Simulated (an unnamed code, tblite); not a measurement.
# The cluster VSe₂: charged states by level of theory

Aim: the energy of removing and adding an electron for the cluster VSe₂, by energy differences, and how well orbital energies stand in for it.

Method: as each input shows; program: unnamed code, Gaussian basis.

Plan: charge +1 singlet, at the geometry of the doublet (PBE0-D4/def2-TZVP, PBE-D4/def2-TZVP, r2SCAN-D4/def2-TZVP, r2SCAN0-D4/def2-TZVP, ωB97X-V/def2-TZVP, B2PLYP/def2-TZVP, revPBE-D4/def2-TZVP, r2SCANh-D4/def2-TZVP); charge +1 singlet, relaxed (PBE0-D4/def2-TZVP, PBE-D4/def2-TZVP); charge -1 singlet, at the geometry of the doublet (PBE0-D4/def2-TZVPD, PBE-D4/def2-TZVPD, r2SCAN-D4/def2-TZVPD); charge -1 singlet, relaxed (PBE0-D4/def2-TZVPD, PBE-D4/def2-TZVPD); the starting doublet's energies come from earlier runs.

1 further run of the same task is left out (it didn't finish).

## 1. The relaxed structure

The doublet was relaxed beforehand with PBE-D4/def2-TZVP. At that level it is the lowest of the isomers that a small search found.

3 atoms, charge 0, spin multiplicity 2.

Atoms are counted from 1 here; the program's logs count them from 0.

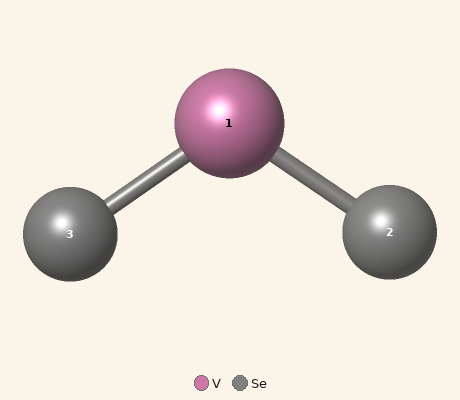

The geometry (vanadium pink, selenium grey); atoms are numbered from 1 in the order of the file.

No spin-orbit coupling is included.

## 2. Charge +1 singlet at the fixed geometry, first pass, PBE0-D4/def2-SVP

The input, in.yaml:

```yaml
crystal:
  periodic: [false, false, false]
  atoms:
    - {symbol: V, position_ang: [0.288087, 0.489635, 0.596282]}
    - {symbol: Se, position_ang: [1.505988, -0.371373, -0.991407]}
    - {symbol: Se, position_ang: [-1.794065, -0.118272, 0.395124]}
basis:
  gaussian: {orbitals: def2-SVP}
total_charge: 1
hamiltonian: {xc: pbe0, dispersion: d4}
output: {orbitals: {seedname: orbitals}}
```

On the command line:

```
$ dft run in.yaml --threads 2 --pin off --events-out ev --progress --plain --max-ram 4352MiB
```

Output:

```text
Functional definition: PBE0
  name "PBE0"
  cite "Adamo & Barone, J. Chem. Phys. 110, 6158 (1999) doi:10.1063/1.478522"
  cite "Perdew, Burke & Ernzerhof, Phys. Rev. Lett. 77, 3865 (1996) doi:10.1103/PhysRevLett.77.3865"
  parent pbe
  parameter a = 0.25
  parameter kappa = 0.804
  parameter beta = 0.06672455060314922
  exchange = (1 - a)*pbe_x(kappa = kappa, mu = beta*pi^2/3) + a*exact_x
  correlation = pbe_c(beta = beta)
964 factors; integrals over basis functions are off by at most 4.2e-4 eV
mean field evaluation 1: about -156322.9506 eV, gradient 9.5e1 eV
mean field evaluation 2: about -156240.6313 eV, gradient 1.4e2 eV
mean field evaluation 4: about -156090.5153 eV, gradient 3.4e2 eV
mean field evaluation 8: about -156338.1250 eV, gradient 1.3e-1 eV
mean field -156338.12508899 eV, -5745.3201272331 hartree, gradient 2.5e-5 eV, S^2 0.000000; 0 other end points of the search recorded, 0 dependent functions left out
reference -156338.12514515 eV, -5745.3201292970 hartree; 45, 45 occupied and 50, 50 virtual orbitals, 964 factors
Total energy: -156338.21488947 eV, -5745.3234273400 hartree
```

It took 4.2 s on 2 threads of AMD EPYC 7R43, shared host.

Report: HOMO -12.29 eV, LUMO -9.72 eV.

## 3. Charge +1 singlet at the fixed geometry, PBE0-D4/def2-TZVP

start.molden holds the orbitals of an earlier run on this state, given as this run's starting guess.

in.yaml, as its differences from that of step 2:

```diff
@@ -7,5 +7,6 @@
 basis:
-  gaussian: {orbitals: def2-SVP}
+  gaussian: {orbitals: def2-TZVP, initial_orbitals: start.molden}
 total_charge: 1
 hamiltonian: {xc: pbe0, dispersion: d4}
+scf: {omitted_lower_state_checks: [starts]}
 output: {orbitals: {seedname: orbitals}}
```

Same command.

Output:

```text
Functional definition: PBE0
  name "PBE0"
  cite "Adamo & Barone, J. Chem. Phys. 110, 6158 (1999) doi:10.1063/1.478522"
  cite "Perdew, Burke & Ernzerhof, Phys. Rev. Lett. 77, 3865 (1996) doi:10.1103/PhysRevLett.77.3865"
  parent pbe
  parameter a = 0.25
  parameter kappa = 0.804
  parameter beta = 0.06672455060314922
  exchange = (1 - a)*pbe_x(kappa = kappa, mu = beta*pi^2/3) + a*exact_x
  correlation = pbe_c(beta = beta)
these checks for a lower state are left out or cut short: starts
1331 factors; their error is unknown
mean field evaluation 1: about -156355.5298 eV, gradient 1.7e2 eV
mean field evaluation 2: about -156356.5773 eV, gradient 3.0e0 eV
mean field evaluation 4: about -156357.5283 eV, gradient 5.3e-1 eV
mean field evaluation 8: about -156357.5286 eV, gradient 2.1e-5 eV
mean field -156357.52859629 eV, -5746.0331929743 hartree, gradient 1.6e-5 eV, S^2 0.000000; 0 other end points of the search recorded, 0 dependent functions left out
reference -156357.52862416 eV, -5746.0331939986 hartree; 45, 45 occupied and 96, 96 virtual orbitals, 1331 factors
Total energy: -156357.61836849 eV, -5746.0364920417 hartree
Checks for a lower state left out: starts
```

Run time: 6 s. Hardware: 2 threads of AMD EPYC 7R43, shared host.

From the report: HOMO -12.26 eV, LUMO -9.69 eV.

## 4. Charge +1 singlet at the fixed geometry, PBE-D4/def2-TZVP

in.yaml, as its differences from that of step 3:

```diff
@@ -9,3 +9,3 @@
 total_charge: 1
-hamiltonian: {xc: pbe0, dispersion: d4}
+hamiltonian: {xc: pbe, dispersion: d4}
 scf: {omitted_lower_state_checks: [starts]}
```

Launched as before.

Output:

```text
Functional definition: PBE
  name "PBE"
  cite "Perdew, Burke & Ernzerhof, Phys. Rev. Lett. 77, 3865 (1996) doi:10.1103/PhysRevLett.77.3865"
  parent pbe
  parameter kappa = 0.804
  parameter beta = 0.06672455060314922
  exchange = pbe_x(kappa = kappa, mu = beta*pi^2/3)
  correlation = pbe_c(beta = beta)
these checks for a lower state are left out or cut short: starts
1208 factors; their error is unknown
mean field evaluation 1: about -156354.6272 eV, gradient 1.3e1 eV
mean field evaluation 2: about -156354.7993 eV, gradient 4.9e-1 eV
mean field evaluation 4: about -156354.7466 eV, gradient 7.7e-2 eV
mean field -156354.74657331 eV, -5745.9309555155 hartree, gradient 1.7e-5 eV, S^2 0.000000; 0 other end points of the search recorded, 0 dependent functions left out
reference -156354.74661041 eV, -5745.9309568790 hartree; 45, 45 occupied and 96, 96 virtual orbitals, 1208 factors
Total energy: -156354.85135759 eV, -5745.9348062668 hartree
Checks for a lower state left out: starts
```

Run time: 3.3 s. Hardware: 2 threads of AMD EPYC 7R43, shared host.

HOMO -11.26 eV, LUMO -10.81 eV.

## 5. Charge +1 singlet at the fixed geometry, r2SCAN-D4/def2-TZVP

in.yaml, as its differences from that of step 4:

```diff
@@ -9,3 +9,3 @@
 total_charge: 1
-hamiltonian: {xc: pbe, dispersion: d4}
+hamiltonian: {xc: r2scan, dispersion: d4}
 scf: {omitted_lower_state_checks: [starts]}
```

The command is unchanged.

Output:

```text
Functional definition: r2SCAN
  name "r2SCAN"
  cite "Furness, Kaplan, Ning, Perdew & Sun, J. Phys. Chem. Lett. 11, 8208 (2020) doi:10.1021/acs.jpclett.0c02405"
  cite "Furness, Kaplan, Ning, Perdew & Sun, J. Phys. Chem. Lett. 11, 9248 (2020) doi:10.1021/acs.jpclett.0c03077"
  parent r2scan
  parameter k0 = 0.174
  parameter k1 = 0.065
  parameter a1 = 4.9479
  exchange = r2scan_x(k0 = k0, k1 = k1, a1 = a1)
  correlation = r2scan_c
these checks for a lower state are left out or cut short: starts
1208 factors; their error is unknown
mean field evaluation 1: about -156378.2642 eV, gradient 9.5e0 eV
mean field evaluation 2: about -156378.3596 eV, gradient 2.9e-1 eV
mean field evaluation 4: about -156378.3024 eV, gradient 8.8e-2 eV
mean field -156378.30240873 eV, -5746.7966165005 hartree, gradient 4.1e-5 eV, S^2 0.000000; 0 other end points of the search recorded, 0 dependent functions left out
reference -156378.30242013 eV, -5746.7966169193 hartree; 45, 45 occupied and 96, 96 virtual orbitals, 1208 factors
Total energy: -156378.32166247 eV, -5746.7973240624 hartree
Checks for a lower state left out: starts
```

Wall time 8 s (2 threads of AMD EPYC 7R43, shared host).

From the report: HOMO -11.50 eV, LUMO -10.74 eV.

## 6. Charge +1 singlet at the fixed geometry, r2SCAN0-D4/def2-TZVP

in.yaml, as its differences from that of step 5:

```diff
@@ -9,3 +9,3 @@
 total_charge: 1
-hamiltonian: {xc: r2scan, dispersion: d4}
+hamiltonian: {xc: {name: r2SCAN0}, dispersion: d4}
 scf: {omitted_lower_state_checks: [starts]}
```

Same command.

Output, cut to the lines that bear on the results:

```text
Functional definition: r2SCAN0
  name "r2SCAN0"
  cite "Bursch, Neugebauer, Ehlert & Grimme, J. Chem. Phys. 156, 134105 (2022) doi:10.1063/5.0086040"
  cite "Furness, Kaplan, Ning, Perdew & Sun, J. Phys. Chem. Lett. 11, 8208 (2020) doi:10.1021/acs.jpclett.0c02405"
  cite "Furness, Kaplan, Ning, Perdew & Sun, J. Phys. Chem. Lett. 11, 9248 (2020) doi:10.1021/acs.jpclett.0c03077"
  parent r2scan
[...]
1331 factors; their error is unknown
[...]
mean field -156375.54417430 eV, -5746.6952532547 hartree, gradient 2.0e-5 eV, S^2 0.000000; 0 other end points of the search recorded, 0 dependent functions left out
reference -156375.54418343 eV, -5746.6952535903 hartree; 45, 45 occupied and 96, 96 virtual orbitals, 1331 factors
Total energy: -156375.57009586 eV, -5746.6962058545 hartree
Checks for a lower state left out: starts
```

Wall time 11 s (2 threads of AMD EPYC 7R43, shared host).

HOMO -12.42 eV, LUMO -9.72 eV.

## 7. Charge +1 singlet at the fixed geometry, ωB97X-V/def2-TZVP

in.yaml, as its differences from that of step 6:

```diff
@@ -9,3 +9,3 @@
 total_charge: 1
-hamiltonian: {xc: {name: r2SCAN0}, dispersion: d4}
+hamiltonian: {xc: {name: wB97X-V}}
 scf: {omitted_lower_state_checks: [starts]}
```

Same command.

Output, cut to the lines that bear on the results:

```text
Functional definition: wB97X-V
  name "wB97X-V"
  cite "Mardirossian & Head-Gordon, Phys. Chem. Chem. Phys. 16, 9904 (2014) doi:10.1039/C3CP54374A"
  cite "Becke, J. Chem. Phys. 107, 8554 (1997) doi:10.1063/1.475007"
  cite "Vydrov & Van Voorhis, J. Chem. Phys. 133, 244103 (2010) doi:10.1063/1.3521275"
[...]
      + integral(e_c_pw_opposite_spin*poly(b97_u_opposite, cos0, cos1)) + vv10(b, c)
[...]
1280 factors; their error is unknown
192 factors; integrals over basis functions are off by at most 5.5e-5 eV
[...]
mean field -156362.17281980 eV, -5746.2038650401 hartree, gradient 1.6e-5 eV, S^2 0.000000; 0 other end points of the search recorded, 0 dependent functions left out
reference -156362.17281806 eV, -5746.2038649762 hartree; 45, 45 occupied and 96, 96 virtual orbitals, 1280 factors
Total energy: -156362.17281806 eV, -5746.2038649762 hartree
Checks for a lower state left out: starts
```

Wall time 36 s (2 threads of AMD EPYC 7R43, shared host); peak memory 0.72 GiB.

Report: HOMO -14.35 eV, LUMO -7.54 eV.

## 8. Charge +1 singlet at the fixed geometry, B2PLYP/def2-TZVP

in.yaml, as its differences from that of step 7:

```diff
@@ -9,4 +9,3 @@
 total_charge: 1
-hamiltonian: {xc: {name: wB97X-V}}
+hamiltonian: {xc: {name: B2PLYP}}
 scf: {omitted_lower_state_checks: [starts]}
-output: {orbitals: {seedname: orbitals}}
```

Launched as before.

Output, cut to the lines that bear on the results:

```text
Functional definition: B2PLYP
  name "B2PLYP"
  cite "Grimme, J. Chem. Phys. 124, 034108 (2006) doi:10.1063/1.2148954"
  cite "Becke, Phys. Rev. A 38, 3098 (1988) doi:10.1103/PhysRevA.38.3098"
  cite "Lee, Yang & Parr, Phys. Rev. B 37, 785 (1988) doi:10.1103/PhysRevB.37.785"
[...]
1039 factors; integrals over basis functions are off by at most 7.1e-4 eV
[...]
mean field -156343.45929271 eV, -5745.5161556042 hartree, gradient 4.9e-6 eV, S^2 0.000000; 0 other end points of the search recorded, 0 dependent functions left out; unrestricted orbitals would lower it
23 core orbitals not correlated: weight in the atoms' cores, before any rotation towards them, 1.000 or more for the frozen orbitals, at most 0.000 for the correlated occupied ones
reference -156343.45943340 eV, -5745.5161607744 hartree; 22, 22 occupied and 96, 96 virtual orbitals, 1039 factors
second order -44.86499090 eV of doubles, -0.00000000 eV of singles
Total energy: -156355.57298094 eV, -5745.9613254358 hartree
Checks for a lower state left out: starts
```

Wall time 11 s (2 threads of AMD EPYC 7R43, shared host).

 Doubts: restricted state is unstable towards broken spin symmetry.

## 9. Charge +1 singlet at the fixed geometry, revPBE-D4/def2-TZVP

in.yaml, as its differences from that of step 8:

```diff
@@ -9,3 +9,4 @@
 total_charge: 1
-hamiltonian: {xc: {name: B2PLYP}}
+hamiltonian: {xc: {name: revPBE}, dispersion: d4}
 scf: {omitted_lower_state_checks: [starts]}
+output: {orbitals: {seedname: orbitals}}
```

Same command.

Output:

```text
Functional definition: revPBE
  name "revPBE"
  cite "Zhang & Yang, Phys. Rev. Lett. 80, 890 (1998) doi:10.1103/PhysRevLett.80.890"
  cite "Perdew, Burke & Ernzerhof, Phys. Rev. Lett. 77, 3865 (1996) doi:10.1103/PhysRevLett.77.3865"
  parameter kappa = 1.245
  parameter beta = 0.06672455060314922
  exchange = pbe_x(kappa = kappa, mu = beta*pi^2/3)
  correlation = pbe_c(beta = beta)
these checks for a lower state are left out or cut short: starts
1208 factors; their error is unknown
mean field evaluation 1: about -156366.8587 eV, gradient 1.2e1 eV
mean field evaluation 2: about -156367.0113 eV, gradient 5.0e-1 eV
mean field evaluation 4: about -156366.9582 eV, gradient 7.8e-2 eV
mean field -156366.95824447 eV, -5746.3797261532 hartree, gradient 1.7e-5 eV, S^2 0.000000; 0 other end points of the search recorded, 0 dependent functions left out
reference -156366.95829026 eV, -5746.3797278358 hartree; 45, 45 occupied and 96, 96 virtual orbitals, 1208 factors
Total energy: -156367.16151275 eV, -5746.3871961248 hartree
Checks for a lower state left out: starts
```

Wall time 3 s (2 threads of AMD EPYC 7R43, shared host).

Report: HOMO -11.21 eV, LUMO -10.69 eV.

## 10. Charge +1 singlet at the fixed geometry, r2SCANh-D4/def2-TZVP

in.yaml, as its differences from that of step 9:

```diff
@@ -9,3 +9,3 @@
 total_charge: 1
-hamiltonian: {xc: {name: revPBE}, dispersion: d4}
+hamiltonian: {xc: {name: r2SCANh}, dispersion: d4}
 scf: {omitted_lower_state_checks: [starts]}
```

Launched as before.

Output, cut to the lines that bear on the results:

```text
Functional definition: r2SCANh
  name "r2SCANh"
  cite "Bursch, Neugebauer, Ehlert & Grimme, J. Chem. Phys. 156, 134105 (2022) doi:10.1063/5.0086040"
  cite "Furness, Kaplan, Ning, Perdew & Sun, J. Phys. Chem. Lett. 11, 8208 (2020) doi:10.1021/acs.jpclett.0c02405"
  cite "Furness, Kaplan, Ning, Perdew & Sun, J. Phys. Chem. Lett. 11, 9248 (2020) doi:10.1021/acs.jpclett.0c03077"
  parent r2scan
[...]
1223 factors; their error is unknown
[...]
mean field -156377.16755161 eV, -5746.7549112704 hartree, gradient 1.4e-5 eV, S^2 0.000000; 0 other end points of the search recorded, 0 dependent functions left out
reference -156377.16756211 eV, -5746.7549116562 hartree; 45, 45 occupied and 96, 96 virtual orbitals, 1223 factors
Total energy: -156377.19001017 eV, -5746.7557366073 hartree
Checks for a lower state left out: starts
```

Run time: 8.5 s. Hardware: 2 threads of AMD EPYC 7R43, shared host.

HOMO -11.86 eV, LUMO -10.27 eV.

## 11. Vertical ionisation energy

Charged state less starting state, doublet to singlet; the starting state's energies are those of its earlier runs.

| level | vertical ionisation energy (eV) | time |
| --- | --- | --- |
| PBE-D4/def2-TZVP | +8.20 | 15 s |
| revPBE-D4/def2-TZVP | +8.14 | 12 s |
| r2SCAN-D4/def2-TZVP | +8.58 | 34 s |
| r2SCANh-D4/def2-TZVP† | +8.84 | 38 s |
| PBE0-D4/def2-TZVP† | +8.92 | 26 s |
| r2SCAN0-D4/def2-TZVP† | +9.29 | 44 s |
| ωB97X-V/def2-TZVP† | +9.02 | 97 s |
| B2PLYP/def2-TZVP† | +6.01 | 2.2 min |

Times add the two runs; a level without a time comes out of a correlated run. † marks a level with a doubtful state (flagged, unstable, out of aufbau order, or strongly spin-contaminated); such levels are left out of the summary.

Beside −ε(HOMO) of the starting state (over both spins):

| level | −ε(HOMO) (eV) | by difference (eV) | mismatch (eV) |
| --- | --- | --- | --- |
| PBE-D4/def2-TZVP | 5.43 | 8.20 | -2.77 |
| revPBE-D4/def2-TZVP | 5.40 | 8.14 | -2.74 |
| r2SCAN-D4/def2-TZVP | 5.78 | 8.58 | -2.79 |

## 12. Relaxing the charge +1 singlet

The input, in.yaml:

```yaml
crystal:
  periodic: [false, false, false]
  atoms:
    - {symbol: V, position_ang: [0.288087, 0.489635, 0.596282]}
    - {symbol: Se, position_ang: [1.505988, -0.371373, -0.991407]}
    - {symbol: Se, position_ang: [-1.794065, -0.118272, 0.395124]}
basis:
  gaussian: {orbitals: def2-TZVP}
total_charge: 1
hamiltonian: {xc: pbe, dispersion: d4}
scf: {lower_state_search: "off"}
output: {orbitals: {seedname: orbitals}}
relax: {f_tol: 0.02, max_steps: 100}
```

Launched as before.

Output, cut to the lines that bear on the results:

```text
Functional definition: PBE
  name "PBE"
  cite "Perdew, Burke & Ernzerhof, Phys. Rev. Lett. 77, 3865 (1996) doi:10.1103/PhysRevLett.77.3865"
  parent pbe
[...]
1208 factors; their error is unknown
[...]
mean field -156354.74657326 eV, -5745.9309555137 hartree, gradient 9.1e-7 eV, S^2 0.000000; 0 other end points of the search recorded, 0 dependent functions left out
[...]
reference -156354.74661036 eV, -5745.9309568772 hartree; 45, 45 occupied and 96, 96 virtual orbitals, 1208 factors
relax step   1: F+E_penalty+E_count = -156354.85132044 eV  Δ(F+E_penalty+E_count) = +0.000e0 eV  max|allowed force component| = 7.007e-1 eV/Å  Δτ_max = 0.0000 Å  (77 SCF iters, accepted)
[...]
relax step   3: F+E_penalty+E_count = -156354.88663105 eV  Δ(F+E_penalty+E_count) = -7.029e-3 eV  max|allowed force component| = 2.348e-2 eV/Å  Δτ_max = 0.0337 Å  (23 SCF iters, accepted)
[...]
relax step   4: F+E_penalty+E_count = -156354.88667393 eV  Δ(F+E_penalty+E_count) = -4.289e-5 eV  max|allowed force component| = 8.342e-4 eV/Å  Δτ_max = 0.0023 Å  (15 SCF iters, accepted)
Total energy: -156354.88671057 eV, -5745.9361054648 hartree
Atom 0 at     0.295728     0.502622     0.612097 Å, force     0.000403     0.000685     0.000834 eV/Å
Atom 1 at     1.443202    -0.373344    -0.974540 Å, force    -0.000310    -0.000334    -0.000371 eV/Å
Atom 2 at    -1.738919    -0.129288     0.362442 Å, force    -0.000093    -0.000351    -0.000463 eV/Å
Dipole moment:     0.313295     0.532488     0.648465 e Å
Checks for a lower state left out: stability, starts, cluster_reference, orbital_swaps, neighbouring_geometries, increment
```

Wall time 10 s (2 threads of AMD EPYC 7R43, shared host).

Relaxation path:

| step | energy from step 1 (eV) | largest force component (eV/Å) |
| --- | --- | --- |
| 1 | 0.0000 | 0.7007 |
| 2 | -0.0283 | 0.1466 |
| 3 | -0.0353 | 0.0235 |
| 4 | -0.0354 | 0.0008 |

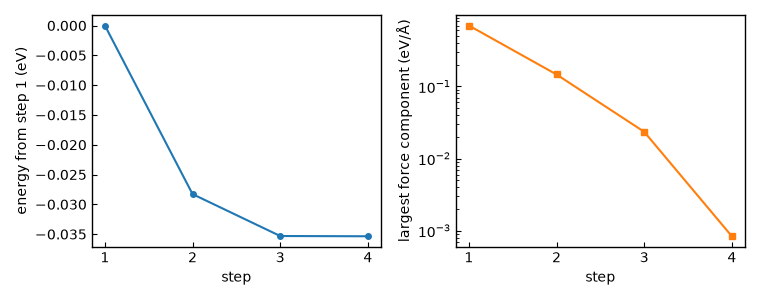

Energy and force, step by step.

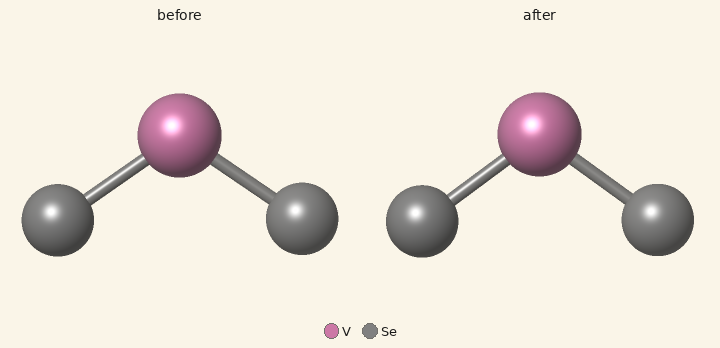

Before and after, at one scale.

Close pairs (by a distance rule), those that changed most:

| bond | before (Å) | after (Å) | change (Å) |
| --- | --- | --- | --- |
| V1–Se2 | 2.178 | 2.145 | -0.033 |
| V1–Se3 | 2.178 | 2.145 | -0.033 |

## 13. Charge +1 singlet, PBE0-D4/def2-TZVP

The input, in.yaml:

```yaml
crystal:
  periodic: [false, false, false]
  atoms:
    - {symbol: V, position_ang: [0.295728, 0.502622, 0.612097]}
    - {symbol: Se, position_ang: [1.443202, -0.373344, -0.974540]}
    - {symbol: Se, position_ang: [-1.738919, -0.129288, 0.362442]}
basis:
  gaussian: {orbitals: def2-TZVP, initial_orbitals: start.molden}
total_charge: 1
hamiltonian: {xc: pbe0, dispersion: d4}
scf: {omitted_lower_state_checks: [starts]}
output: {orbitals: {seedname: orbitals}}
```

The command is unchanged.

Output:

```text
Functional definition: PBE0
  name "PBE0"
  cite "Adamo & Barone, J. Chem. Phys. 110, 6158 (1999) doi:10.1063/1.478522"
  cite "Perdew, Burke & Ernzerhof, Phys. Rev. Lett. 77, 3865 (1996) doi:10.1103/PhysRevLett.77.3865"
  parent pbe
  parameter a = 0.25
  parameter kappa = 0.804
  parameter beta = 0.06672455060314922
  exchange = (1 - a)*pbe_x(kappa = kappa, mu = beta*pi^2/3) + a*exact_x
  correlation = pbe_c(beta = beta)
these checks for a lower state are left out or cut short: starts
1331 factors; their error is unknown
mean field evaluation 1: about -156356.5488 eV, gradient 1.3e1 eV
mean field evaluation 2: about -156356.7182 eV, gradient 4.7e-1 eV
mean field evaluation 4: about -156357.6279 eV, gradient 5.3e-1 eV
mean field evaluation 8: about -156357.6281 eV, gradient 1.3e-5 eV
mean field -156357.62812454 eV, -5746.0368505701 hartree, gradient 1.2e-5 eV, S^2 0.000000; 0 other end points of the search recorded, 0 dependent functions left out
reference -156357.62815201 eV, -5746.0368515796 hartree; 45, 45 occupied and 96, 96 virtual orbitals, 1331 factors
Total energy: -156357.71923398 eV, -5746.0401987803 hartree
Checks for a lower state left out: starts
```

Run time: 6 s. Hardware: 2 threads of AMD EPYC 7R43, shared host.

Report: HOMO -12.21 eV, LUMO -9.60 eV.

## 14. Charge +1 singlet, PBE-D4/def2-TZVP

in.yaml, as its differences from that of step 13:

```diff
@@ -9,3 +9,3 @@
 total_charge: 1
-hamiltonian: {xc: pbe0, dispersion: d4}
+hamiltonian: {xc: pbe, dispersion: d4}
 scf: {omitted_lower_state_checks: [starts]}
```

Launched as before.

Output:

```text
Functional definition: PBE
  name "PBE"
  cite "Perdew, Burke & Ernzerhof, Phys. Rev. Lett. 77, 3865 (1996) doi:10.1103/PhysRevLett.77.3865"
  parent pbe
  parameter kappa = 0.804
  parameter beta = 0.06672455060314922
  exchange = pbe_x(kappa = kappa, mu = beta*pi^2/3)
  correlation = pbe_c(beta = beta)
these checks for a lower state are left out or cut short: starts
1208 factors; their error is unknown
mean field evaluation 1: about -156354.6642 eV, gradient 1.3e1 eV
mean field evaluation 2: about -156354.8346 eV, gradient 4.6e-1 eV
mean field evaluation 4: about -156354.7800 eV, gradient 7.4e-2 eV
mean field -156354.77998486 eV, -5745.9321833672 hartree, gradient 1.6e-5 eV, S^2 0.000000; 0 other end points of the search recorded, 0 dependent functions left out
reference -156354.78002150 eV, -5745.9321847137 hartree; 45, 45 occupied and 96, 96 virtual orbitals, 1208 factors
Total energy: -156354.88671061 eV, -5745.9361054664 hartree
Checks for a lower state left out: starts
```

It took 2.9 s on 2 threads of AMD EPYC 7R43, shared host.

Report: HOMO -11.21 eV, LUMO -10.78 eV.

## 15. Adiabatic ionisation energy

Charged state less starting state, doublet to singlet; the starting state's energies are those of its earlier runs.

| level | adiabatic ionisation energy (eV) | time |
| --- | --- | --- |
| PBE-D4/def2-TZVP | +8.17 | 15 s |
| PBE0-D4/def2-TZVP† | +8.82 | 26 s |

Times add the two runs; a level without a time comes out of a correlated run. † marks a level with a doubtful state (flagged, unstable, out of aufbau order, or strongly spin-contaminated); such levels are left out of the summary.

[end of part 1 of 2]
